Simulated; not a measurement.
## Mg6ClO6: geometry relaxation (part 2 of 2)

The same run, continued: Mg6ClO6 (slab, 26 atoms in the cell); DFT PBE, scalar-relativistic, plane waves, PAW, PAW set soft_1, no spin polarisation; cutoff 420 eV, 3×3×1 k-mesh, Fermi–Dirac smearing of 0.02 eV. The structure derives from an entry of the Crystallography Open Database. The input holds or restrains some coordinates. It belongs to a series of runs on one base structure; here: end point B relaxed.

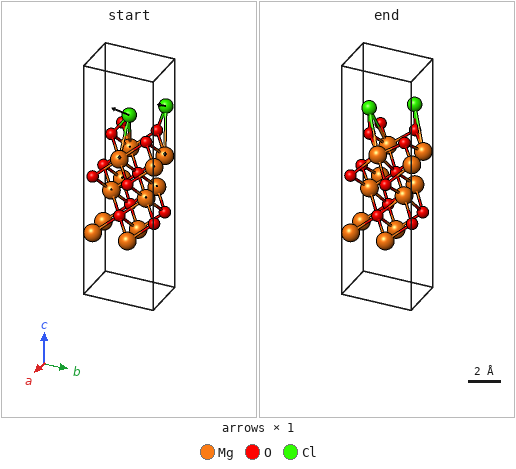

*Before (left) and after (right) the restrained relaxation, at one scale (ball-and-stick view of the cell of the calculation, with the vacuum cut short (origin shifted), seen slightly off an axis). The black arrows give the displacements, at true length.*

The energy falls by 104 meV per atom in 8 geometry steps. Largest force component left free by the constraints: 2.6 eV/Å at the start, 0.017 eV/Å at the end. The atom that moves furthest is Cl25 (1.24 Å). By element the largest moves are Cl 1.24 Å, Mg 0.31 Å, O 0.08 Å. The cell stays as it was. Among the contacts that change: Mg19–Cl25 2.919 → 3.218 Å, Mg23–Cl25 2.919 → 3.189 Å, Mg19–O24 2.104 → 1.905 Å, O10–Mg17 2.104 → 2.303 Å. Among the angles that change: Mg21–O20–Cl25 167.1° → 120.4°, Mg19–O22–Cl26 144.8° → 120.3°, Mg23–O20–Cl25 99.1° → 120.7°. (Atoms are counted from 1 in the order of the input.)

```
Free energy (F): -32071.518388 eV
Harris-Foulkes:  -32071.518388 eV  (|F-HF|=3.53e-8)
Internal energy: -32071.496533 eV  (E = F + TS)
E sigma→0 (E₀):  -32071.507461 eV
Entropy (-TS):   -0.021855 eV (-0.841 meV/atom)
Fermi energy:    1.748125 eV
--- Per-component energies (eV) ---
  E_band       = -5129.681773
  E_kinetic    = 3206.782397
  E_local      = -133845.464701  (includes V_loc(G=0)·N_el)
  E_nonlocal   = 3029.601554
  E_hartree    = 62638.173867
  E_xc         = -1408.711880
  E_vxc        = -1761.480647  (∫ρ·V_xc dr)
  E_paw        = -6877.157058  (= ΣΔE_a)
  E_vpaw       = -1035.427713  (= ΣTr[D̂ρ^β])
  E_aug_tail   = 0.007745  (compensation charges beyond the density's cutoff)
  E_ewald      = 41185.271545
  E_smearing   = -0.021855  (= −TS)
[...]
  E_closure    = -0.000000  (closes the sum)
  Σ components = -32071.518388   (vs F -32071.518388, Δ=0.00e0)
--- Forces (eV/Å), atoms counted from 1 ---
  atom   1  Mg     0.00640392     0.00385518     1.02851146
  atom   2  O      0.03226136     0.01961471    -1.11260578
  atom   3  Mg    -0.00744938    -0.00404896     0.96316450
  atom   4  O     -0.03032952    -0.01645561    -0.87296161
  atom   5  Mg    -0.00732271    -0.00429786     0.96318221
  atom   6  O     -0.03055997    -0.01667718    -0.87356352
  atom   7  Mg     0.00650223     0.00394441     1.02838652
  atom   8  O      0.03194538     0.02021939    -1.11249367
  atom   9  Mg     0.00375299     0.00131428    -0.00310307
  atom  10  O      0.00271726     0.00323352     0.00495062
  atom  11  Mg    -0.00289673    -0.00269721    -0.00456999
  atom  12  O      0.00009883    -0.00027710     0.00232153
  atom  13  Mg    -0.00289735    -0.00282474    -0.00466385
  atom  14  O      0.00141622    -0.00006019     0.00119085
  atom  15  Mg     0.00396342     0.00141083    -0.00162607
  atom  16  O      0.00265070     0.00321368     0.00533582
  atom  17  Mg    -0.01700683    -0.01037544    -0.00400962
  atom  18  O      0.00132454     0.00017505     0.00815174
  atom  19  Mg     0.00483826     0.00420603    -0.00228192
  atom  20  O      0.00642813     0.00374274     0.00275503
  atom  21  Mg     0.00555968     0.00231114    -0.00230997
  atom  22  O      0.00548653     0.00264939     0.00278471
  atom  23  Mg    -0.01442880    -0.00907775    -0.00287542
  atom  24  O      0.00044337     0.00101413     0.00816972
  atom  25  Cl    -0.00223412    -0.00233857    -0.01194579
  atom  26  Cl    -0.00068332    -0.00179151    -0.00986585
  max |Σ_I F_I| component: 2.86e-5 eV/Å
--- Relaxed structure (9 steps of the walk, 9 accepted, 0 SCFs on fresh bases) ---
  F+E_penalty+E_count = -32071.51838802 eV   max|allowed force component| = 1.701e-2 eV/Å
  atoms:
    - { symbol: Mg, position: [0.0, 0.0, 0.05532894000000001] }
    - { symbol: O, position: [0.3333333300000001, 0.8333334, 0.12253949] }
    - { symbol: Mg, position: [9.999999994736442e-9, 0.50000004, 0.05532894000000001] }
    - { symbol: O, position: [0.3333333200000001, 0.33333336, 0.12253949] }
    - { symbol: Mg, position: [0.49999997000000007, 0.0, 0.05532894000000001] }
    - { symbol: O, position: [0.8333333000000004, 0.8333334, 0.12253949] }
    - { symbol: Mg, position: [0.4999999800000001, 0.50000004, 0.05532894000000001] }
    - { symbol: O, position: [0.8333332900000002, 0.33333336, 0.12253949] }
    - { symbol: Mg, position: [0.6674935685531522, 0.6676599798446489, 0.1979568179407795] }
    - { symbol: O, position: [0.99698580839475, 0.4971289987227362, 0.25980554038486475] }
    - { symbol: Mg, position: [0.6654383519870528, 0.1656833808402525, 0.1995910477843824] }
    - { symbol: O, position: [1.00250449951435, 0.00276189751891989, 0.25668886420883796] }
    - { symbol: Mg, position: [0.16543834474031077, 0.6656829746707513, 0.19959146588554358] }
    - { symbol: O, position: [0.5024895736873125, 0.5027576369811159, 0.2567067553033029] }
    - { symbol: Mg, position: [0.16750005433897824, 0.1676674103825575, 0.1979511768633475] }
    - { symbol: O, position: [0.4970037384446353, -0.002887098274744959, 0.25980272842292085] }
    - { symbol: Mg, position: [0.3413867569446949, 0.3418080057645937, 0.3407991183429141] }
    - { symbol: O, position: [0.6729738289235951, 0.1733004628542029, 0.38887951636016493] }
    - { symbol: Mg, position: [0.32934255544550944, 0.8296916936661063, 0.3326929875755528] }
    - { symbol: O, position: [0.6680713110359808, 0.6684802894892016, 0.39282107633852625] }
    - { symbol: Mg, position: [0.8293375747905807, 0.3296917656254192, 0.33269326631359375] }
    - { symbol: O, position: [0.16807170505906252, 0.16850742872087457, 0.3928002246117509] }
    - { symbol: Mg, position: [0.8413424802193052, 0.8417559763897307, 0.34075737330860945] }
    - { symbol: O, position: [0.17289865307892816, 0.6733879607923527, 0.3888804512134369] }
    - { symbol: Cl, position: [0.6599155180313624, 0.6606120694360762, 0.48374208441431416] }
    - { symbol: Cl, position: [0.15954929231786885, 1.1602607814942996, 0.4837080128622328] }
```

**Trajectory as extended XYZ (Å, eV, eV/Å), 4 of the 9 frames kept, from step=1 to step=9**
```
26
Lattice="5.9510 0.0000 0.0000 2.9755 5.1537 0.0000 0.0000 0.0000 18.0737" Properties=species:S:1:pos:R:3:forces:R:3 step=1 energy=-32068.80914
Mg    0.0000    0.0000    1.0000    0.0044   0.0035  -0.3135
O     4.4633    4.2948    2.2147    0.0048   0.0036  -0.4388
Mg    1.4878    2.5769    1.0000   -0.0042  -0.0046  -0.3192
O     2.9755    1.7179    2.2147   -0.0053  -0.0092  -0.3874
Mg    2.9755    0.0000    1.0000   -0.0040  -0.0004  -0.3223
O     7.4388    4.2948    2.2147   -0.0090   0.0059  -0.3821
Mg    4.4633    2.5769    1.0000    0.0039   0.0010  -0.3135
O     5.9510    1.7179    2.2147    0.0047   0.0026  -0.4684
Mg    5.9510    3.4358    3.4295   -0.0373  -0.0459   0.8641
O     7.4388    2.5769    4.6442   -0.3411  -0.1500  -0.8692
Mg    4.4633    0.8590    3.4295    0.0508   0.0399   0.9650
O     5.9510    0.0000    4.6442    0.2616   0.2429  -0.9908
Mg    2.9755    3.4358    3.4295    0.0337   0.0158   1.0085
O     4.4633    2.5769    4.6442    0.3406   0.0373  -0.9952
Mg    1.4878    0.8590    3.4295   -0.0511  -0.0056   0.8489
O     2.9755    0.0000    4.6442   -0.3173  -0.0507  -0.7603
Mg    2.9755    1.7179    5.8590    0.5240   0.6563   2.1351
O     4.4633    0.8590    7.0737    0.0077   0.1473  -1.4671
Mg    4.4633    4.2948    5.8590   -0.9886  -0.6521   1.8765
O     5.9510    3.4358    7.0737    0.1815   0.8969  -0.1260
Mg    5.9510    1.7179    5.8590   -0.4947  -0.4012   1.8319
O     1.4878    0.8590    7.0737   -0.8931   1.5886  -0.4123
Mg    7.4388    4.2948    5.8590    0.8904   0.1357   1.8730
O     2.9755    3.4358    7.0737    0.1901   0.1081  -1.7924
Cl    5.9510    4.5811    8.3537    1.1568  -2.6114  -0.0577
Cl    4.4633    6.5853    8.6837   -0.5093   0.0451  -0.9871
26
Lattice="5.9510 0.0000 0.0000 2.9755 5.1537 0.0000 0.0000 0.0000 18.0737" Properties=species:S:1:pos:R:3:forces:R:3 step=4 energy=-32071.14251
Mg    0.0000    0.0000    1.0000    0.0021   0.0080   0.9663
O     4.4633    4.2948    2.2147    0.0051   0.0169  -1.2512
Mg    1.4878    2.5769    1.0000   -0.0128   0.0018   0.9392
O     2.9755    1.7179    2.2147    0.0000   0.0252  -1.0960
Mg    2.9755    0.0000    1.0000   -0.0042  -0.0049   0.9212
O     7.4388    4.2948    2.2147   -0.0153   0.0305  -1.0773
Mg    4.4633    2.5769    1.0000    0.0120   0.0039   0.9577
O     5.9510    1.7179    2.2147   -0.0036   0.0264  -1.2898
Mg    5.9488    3.4517    3.5627    0.0075   0.0171  -0.0350
O     7.4132    2.5819    4.6359    0.0040   0.0094   0.0795
Mg    4.4535    0.8675    3.5709    0.0284   0.0326   0.0371
O     5.9694    0.0304    4.6113   -0.0062  -0.0341   0.0546
Mg    2.9750    3.4397    3.5745    0.0189   0.0478   0.0620
O     4.4860    2.5990    4.6152   -0.0043   0.0277   0.0598
Mg    1.4928    0.8705    3.5589   -0.0621   0.0522  -0.0492
O     2.9461    0.0147    4.6439   -0.0229  -0.0339   0.0377
Mg    3.0006    1.7708    6.0573    0.1503   0.1139   0.0769
O     4.4621    0.8803    6.9359    0.0764   0.0948   0.0138
Mg    4.4297    4.3251    6.0491   -0.1547  -0.0686  -0.0668
O     5.9818    3.5049    7.0006   -0.0208   0.4604   0.8219
Mg    5.8942    1.7197    6.0028   -0.0451   0.1812   0.0391
O     1.4704    0.9505    7.0520   -0.0892   0.0711   0.1377
Mg    7.4993    4.3369    6.0122    0.0274   0.0724  -0.0043
O     2.9849    3.4737    6.9473    0.1891   0.0663   0.0387
Cl    6.1312    4.0869    8.5871   -0.1156  -0.8495  -0.3645
Cl    4.3436    6.4747    8.6730    0.0356  -0.3684  -0.0106
26
Lattice="5.9510 0.0000 0.0000 2.9755 5.1537 0.0000 0.0000 0.0000 18.0737" Properties=species:S:1:pos:R:3:forces:R:3 step=6 energy=-32071.44626
Mg    0.0000    0.0000    1.0000    0.0060   0.0082   1.0301
O     4.4633    4.2948    2.2147    0.0188   0.0278  -1.1599
Mg    1.4878    2.5769    1.0000   -0.0105  -0.0022   0.9774
O     2.9755    1.7179    2.2147   -0.0160   0.0114  -0.9507
Mg    2.9755    0.0000    1.0000   -0.0079  -0.0033   0.9723
O     7.4388    4.2948    2.2147   -0.0253   0.0127  -0.9531
Mg    4.4633    2.5769    1.0000    0.0092   0.0051   1.0220
O     5.9510    1.7179    2.2147    0.0133   0.0340  -1.1739
Mg    5.9539    3.4503    3.5758   -0.0031  -0.0013  -0.0211
O     7.4128    2.5777    4.6748   -0.0059  -0.0053   0.0641
Mg    4.4514    0.8662    3.5975    0.0297   0.0161   0.0021
O     5.9707    0.0274    4.6333   -0.0046  -0.0148   0.0299
Mg    2.9681    3.4406    3.5976    0.0278   0.0197   0.0283
O     4.4859    2.6019    4.6369   -0.0056   0.0050   0.0364
Mg    1.4940    0.8736    3.5777   -0.0327   0.0067  -0.0425
O     2.9481    0.0026    4.6779   -0.0153  -0.0090   0.0472
Mg    3.0279    1.7736    6.1300    0.0677   0.0467  -0.0049
O     4.4893    0.8881    7.0068    0.0609   0.0372  -0.0014
Mg    4.4285    4.3056    6.0413   -0.0888  -0.0818  -0.1124
O     5.9680    3.4718    7.0637    0.0196   0.1906   0.3969
Mg    5.9017    1.7135    6.0255   -0.0707   0.0286  -0.0430
O     1.4831    0.9066    7.0826    0.0132   0.0756   0.1655
Mg    7.5028    4.3450    6.0970    0.0173   0.0313  -0.0184
O     3.0083    3.4813    7.0052    0.0562   0.0311   0.0393
Cl    6.0407    3.7178    8.7077   -0.0650  -0.3106  -0.2345
Cl    4.3738    6.1854    8.7308    0.0113  -0.1606  -0.0951
26
Lattice="5.9510 0.0000 0.0000 2.9755 5.1537 0.0000 0.0000 0.0000 18.0737" Properties=species:S:1:pos:R:3:forces:R:3 step=9 energy=-32071.51839
Mg    0.0000    0.0000    1.0000    0.0064   0.0039   1.0285
O     4.4633    4.2948    2.2147    0.0323   0.0196  -1.1126
Mg    1.4878    2.5769    1.0000   -0.0074  -0.0040   0.9632
O     2.9755    1.7179    2.2147   -0.0303  -0.0165  -0.8730
Mg    2.9755    0.0000    1.0000   -0.0073  -0.0043   0.9632
O     7.4388    4.2948    2.2147   -0.0306  -0.0167  -0.8736
Mg    4.4633    2.5769    1.0000    0.0065   0.0039   1.0284
O     5.9510    1.7179    2.2147    0.0319   0.0202  -1.1125
Mg    5.9589    3.4409    3.5778    0.0038   0.0013  -0.0031
O     7.4123    2.5621    4.6957    0.0027   0.0032   0.0050
Mg    4.4530    0.8539    3.6074   -0.0029  -0.0027  -0.0046
O     5.9741    0.0142    4.6393    0.0001  -0.0003   0.0023
Mg    2.9653    3.4307    3.6074   -0.0029  -0.0028  -0.0047
O     4.4863    2.5911    4.6396    0.0014  -0.0001   0.0012
Mg    1.4957    0.8641    3.5777    0.0040   0.0014  -0.0016
O     2.9491   -0.0149    4.6956    0.0027   0.0032   0.0053
Mg    3.0486    1.7616    6.1595   -0.0170  -0.0104  -0.0040
O     4.5205    0.8931    7.0285    0.0013   0.0002   0.0082
Mg    4.4287    4.2760    6.0130    0.0048   0.0042  -0.0023
O     5.9648    3.4452    7.0997    0.0064   0.0037   0.0028
Mg    5.9164    1.6991    6.0130    0.0056   0.0023  -0.0023
O     1.5016    0.8684    7.0994    0.0055   0.0026   0.0028
Mg    7.5115    4.3382    6.1588   -0.0144  -0.0091  -0.0029
O     3.0326    3.4705    7.0285    0.0004   0.0010   0.0082
Cl    5.8928    3.4046    8.7430   -0.0022  -0.0023  -0.0119
Cl    4.4018    5.9797    8.7424   -0.0007  -0.0018  -0.0099
```

**Results in brief**

- outcome: converged under the restraints of the input
- electrons treated: 206
- free energy: −32071.5184 eV
- Fermi energy: 1.748 eV
- final volume: 554.32 Å³
- largest force (length of the vector) at the end, held atoms and coordinates included: 1.113 eV/Å
- wall time: 75 s (CPU time 4.7 min)
- peak memory: 1.6 GiB
